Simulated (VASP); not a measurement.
# Counting the atoms in a cell of Ga₂Cu

Ga₂Cu, tetragonal, space group P4/mmm (No. 123), with a = 2.806 Å and c = 5.755 Å. This is the relaxed structure, by PBEsol in VASP.

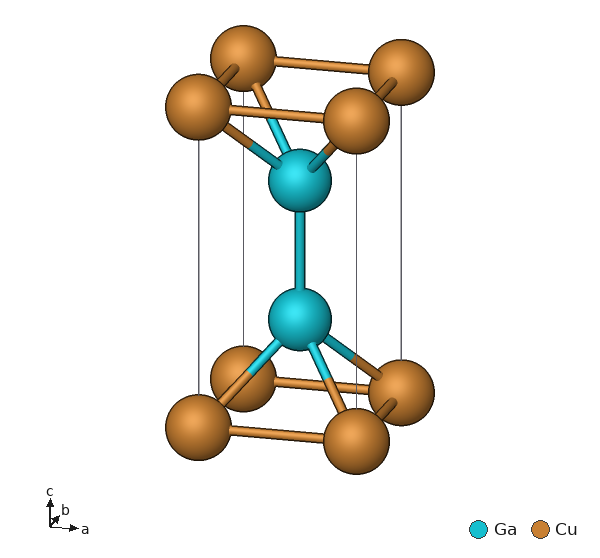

The picture shows more atoms than one cell owns: a corner is shared by eight cells, an edge by four and a face by two. That gives:

| element | place | drawn | share of each | atoms |
| --- | --- | --- | --- | --- |
| Ga | inside | 2 | 1 | 2 |
| Cu | at a corner | 8 | 1/8 | 1 |

So the cell holds 2 Ga and 1 Cu, which is one formula unit of Ga₂Cu.

Its volume is 45.31 Å³ and the atoms in it weigh 202.99 u, so the density is 202.99 × 1.6605 / 45.31 = 7.44 g/cm³.

Run time: 2.2 min on 4 MPI ranks of Intel Xeon 6975P-C (Granite Rapids), shared host (VASP, cell relaxation, PBEsol, Ga2Cu, 3 atoms, k-mesh 16×16×8, cutoff 520 eV).
